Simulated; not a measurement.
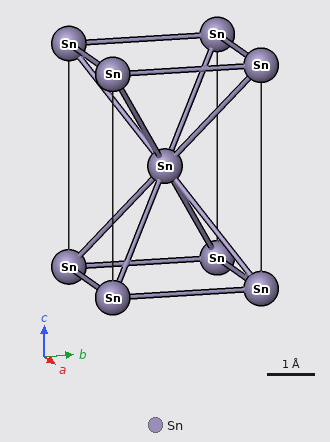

Fig. 1: The structure as given in the input (ball-and-stick view of the cell 2 times as large as that of the calculation, set on its symmetry axes, seen slightly off an axis). Near neighbours in the crystal (not all of them lie inside the picture): Sn has 12 Sn at 3.30 to 3.37 Å.

**Run report: Sn, phonon calculation**

System: Sn (I4/mmm, 1 atom in the cell).
Method: DFT PBEsol, scalar-relativistic, plane waves, PAW, no spin polarisation.

The structure derives from an entry of the Crystallography Open Database. It belongs to a series of runs on one base structure; here: response run with phcut800.

The input:
```yaml
crystal:
  lattice:
    - [-1.6501305054, 1.6501305054, 2.4353654425]
    - [1.6501305054, -1.6501305054, 2.4353654425]
    - [1.6501305054, 1.6501305054, -2.4353654425]
  atoms:
    - { symbol: Sn, position: [0.0, 0.0, 0.0] }
basis:
  ecutwfc: 800
kpoints:
  mp_grid: { grid: [20, 20, 20] }
hamiltonian:
  xc: pbesol
scf:
  occupations: { method: fermi_dirac, width: 0.15 }
output:
  eigenvalues: true
phonons:
  method: dfpt
```

Run on 1 thread of Intel Xeon (Sapphire Rapids), 32 GiB of memory available, shared host.

Run as:
```bash
dft run input.yaml --threads 1 --pin off --max-ram 3072MiB --backend cpu --events-out ev --progress --plain --runs-dir out
```

Log:
```
zone centre: on kpoints.mp_grid the ground state, and the responses unless they are solved on pairs of k-points, stand on 1166 of the mesh's 8000 k-points, reduced under 8 symmetry operations, with k and −k counted as one. Each operation leaves every solved displacement unchanged or reverses it
Engine: dft, x86_64-unknown-linux-gnu
Pseudopotentials: kind: paw
Pseudopotential: Sn, paw, valence charge 14, recommended cutoff 420 eV (normal), Sn.paw
Functional definition: PBEsol
  exchange = pbesol_x
  correlation = pbesol_c
Crystal: 1 atoms, lattice volume = 26.525 Å³
Basis set: ecut = 800 eV, 1379 PW (Γ), exchange–correlation on 64×64×64 points (8 copies of the dense FFT grid, shifted against one another)
Bands: 11, of which v1, the nominal top of the filled ones, is band 7 counted from 1 (6 counted from 0)
Symmetry: 16 space group operations
k-points: 1166 of 8000 (irreducible under 8 space group operations)
Non-local potential: Sn, projectors of the file, l = 0: 2, l = 1: 2, l = 2: 2, l = 3: 2
PAW form: soft (Blöchl's): semilocal exchange-correlation on the pseudo side does not see the compensation charge
PAW frozen core: Sn, regenerated for the run's functional, and the local potential with it (the file was generated under x = pbe(κ = 0.804, μ = 0.2195149727645171), c = pbe(β = 0.06672455060314922))
PAW one-centre angular grid: Sn, 590 points (default); XC on 64 Gauss nodes
Initial density: superposition of atomic densities (neutral atoms: chi_scale 0, normalization atom), corrected by the library's trained network
Initial wavefunctions: pseudopotential atomic-orbital guess
Functional: x = pbesol(κ = 0.804, μ = 0.12345679012345678), c = pbesol(β = 0.046)
SCF iter   1: F=—  HF=-5949.777413 eV  |F-HF|=—  |Δ(HF+E_count)|=         —  Δρ=2.68e-3  dr2=1.00e-3  ethr=1.77e-3  ⟨swp⟩=5.0  Hψ=75542  notcnv=0
preconditioner: auto → none  [metal: Δε(μ)=0.010 eV  Ē_g=23.095 eV  σ=0.150 eV  W_gap=0.02  n_scr=8 (ndim 8)  ℏωp=27.0 eV  f_vac=0.000  D(μ)=0.53/eV (n_scr^D=0)  sad-step TF]
SCF iter   2: F=—  HF=-5949.776325 eV  |F-HF|=—  |Δ(HF+E_count)|=   1.09e-3  Δρ=1.52e-3  dr2=3.34e-4  ethr=7.14e-6  ⟨swp⟩=1.7  Hψ=23391  notcnv=0
SCF iter   3: F=—  HF=-5949.776204 eV  |F-HF|=—  |Δ(HF+E_count)|=   1.21e-4  Δρ=4.41e-4  dr2=3.21e-5  ethr=2.39e-6  ⟨swp⟩=2.0  Hψ=20955  notcnv=0
SCF iter   4: F=—  HF=-5949.776183 eV  |F-HF|=—  |Δ(HF+E_count)|=   2.07e-5  Δρ=2.53e-4  dr2=1.24e-5  ethr=2.29e-7  ⟨swp⟩=2.0  Hψ=21030  notcnv=0
SCF iter   5: F=—  HF=-5949.776177 eV  |F-HF|=—  |Δ(HF+E_count)|=   5.62e-6  Δρ=1.58e-4  dr2=4.59e-6  ethr=8.82e-8  ⟨swp⟩=2.0  Hψ=18941  notcnv=0
SCF iter   6: F=—  HF=-5949.776174 eV  |F-HF|=—  |Δ(HF+E_count)|=   3.14e-6  Δρ=5.76e-5  dr2=5.82e-7  ethr=3.28e-8  ⟨swp⟩=2.2  Hψ=19786  notcnv=0
SCF iter   7: F=—  HF=-5949.776174 eV  |F-HF|=—  |Δ(HF+E_count)|=   2.32e-7  Δρ=8.68e-6  dr2=1.18e-8  ethr=4.15e-9  ⟨swp⟩=2.0  Hψ=20941  notcnv=0
SCF iter   8: F=—  HF=-5949.776174 eV  |F-HF|=—  |Δ(HF+E_count)|=   9.28e-9  Δρ=9.12e-7  dr2=1.76e-10  ethr=8.40e-11  ⟨swp⟩=2.0  Hψ=21027  notcnv=0
SCF iter   9: F=-5949.776174 eV  HF=-5949.776174 eV  |F-HF|=9.09e-13  |Δ(HF+E_count)|=  1.49e-10  Δρ=6.62e-8  dr2=7.46e-13  ethr=1.00e-12  ⟨swp⟩=4.6  Hψ=59616  notcnv=0
SCF 1 converged in 9 iterations: F = -5949.776174 eV  dr2 = 7.46e-13
  greatest PAW one-centre occupation: 0.992 electrons in one spin orbital (limit 2), on the Sn atom at site 0 (counted from 0), in its partial waves of l = 2
```

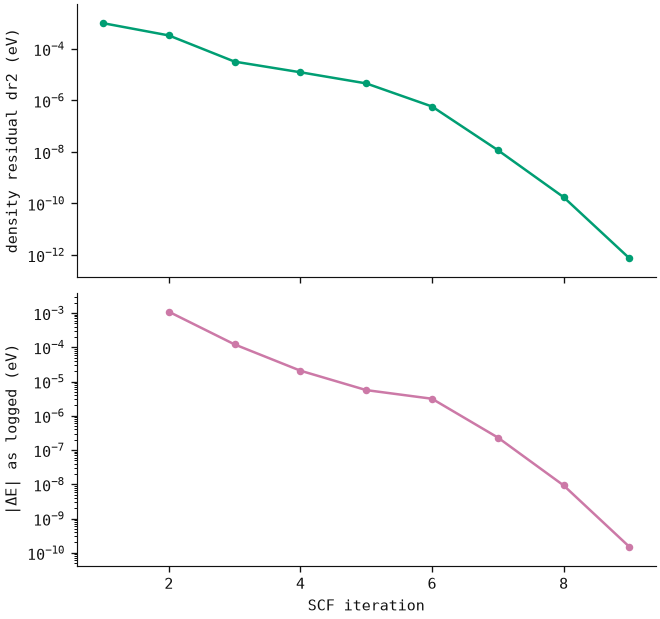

Fig. 2: Convergence of the self-consistent field: density residual dr2 and size of the energy change against the SCF iteration. The residual falls at every step.

```
DFPT response loops at Γ: preconditioner auto → Kerker (q_TF=auto, 2.453 Å⁻¹) (partly filled bands, converged f_vac=0.000); β = 1.00, the filter's whole step (`scf.mixing.beta` (0.50) is not read by the response loops under this deck's `scf.mixing.preconditioner`; to damp them name `kerker` or `kerker_dos`, under which they read `scf.mixing.beta`, and type it under 1.00, their step now; both keys bind the ground state too); Broyden in place of MSR1
SCF converged after 9 iterations
Free energy (F): -5949.776174 eV
Harris-Foulkes:  -5949.776174 eV  (|F-HF|=9.09e-13)
Internal energy: -5949.736751 eV  (E = F + TS)
E sigma→0 (E₀):  -5949.756463 eV
Entropy (-TS):   -0.039422 eV (-39.422 meV/atom)
Fermi energy:    11.135084 eV
--- Per-component energies (eV) ---
  E_band       = -77.216905
  E_kinetic    = 186.717582
  E_local      = -808.325216  (includes V_loc(G=0)·N_el)
  E_nonlocal   = -30.921297
  E_hartree    = 512.338247
  E_xc         = -379.917733
  E_vxc        = -97.597713  (∫ρ·V_xc dr)
  E_paw        = -4063.291129  (= ΣΔE_a)
  E_vpaw       = -351.766791  (= ΣTr[D̂ρ^β])
  E_aug_tail   = -0.000000  (compensation charges beyond the density's cutoff)
  E_ewald      = -1366.622044
  E_core_change = 0.284840  (= ΣΔE_core)
  E_smearing   = -0.039422  (= −TS)
  E_closure    = 0.000000  (closes the sum)
  Σ components = -5949.776174   (vs F -5949.776174, Δ=0.00e0)
--- Band table (eV; the first three rows and the last of 1166) ---
  k-point 0: bands = ["-10.3938", "-10.3613", "-10.3613", "-10.3045", "-10.2707", "-0.2144", "18.9876", "18.9876", "19.0464", "21.7635", "22.9793"]
  k-point 1: bands = ["-10.3884", "-10.3638", "-10.3574", "-10.3033", "-10.2724", "-0.1423", "18.5651", "18.6533", "18.6973", "21.1705", "23.5018"]
  k-point 2: bands = ["-10.3729", "-10.3711", "-10.3461", "-10.3013", "-10.2759", "0.0743", "17.6678", "17.8015", "17.9752", "20.2872", "24.0499"]
  k-point 1165: bands = ["-10.4786", "-10.4067", "-10.2078", "-10.1866", "-10.1866", "5.8007", "7.1319", "13.5802", "13.5802", "17.0172", "17.2463"]
--- Phonons (Γ-DFPT): 2 representative perturbations + reference, on 1166 of 8000 k-points (Σ response iterations 6) ---
  k mesh reduced under 8 symmetry operations, with k and −k counted as one. Each operation leaves every solved displacement unchanged or reverses it
  ASR residual: 5.652e-5 → 0.000e0 eV/Å²; symmetrization residual: 1.255e-20 eV/Å²
  ASR residual per site (eV/Å²): 5.65e-5
  Γ frequencies (cm⁻¹): 0.00 0.00 0.00
  non-analytic LO–TO correction: not included (Born effective charges unavailable; polar crystals: no LO–TO splitting at Γ)
```

Summary:

| quantity | value |
| --- | --- |
| outcome | converged |
| space group (tolerance 0.01 Å) | I4/mmm (139) |
| electrons treated | 14 |
| free energy | −5949.7762 eV |
| Fermi energy | 11.135 eV |
| gap on the k-point mesh | none (metallic) |
| wall time | 2.5 min |
| peak memory | 2.1 GiB |

Notes:

Results for this metal are sensitive to the k-point mesh.
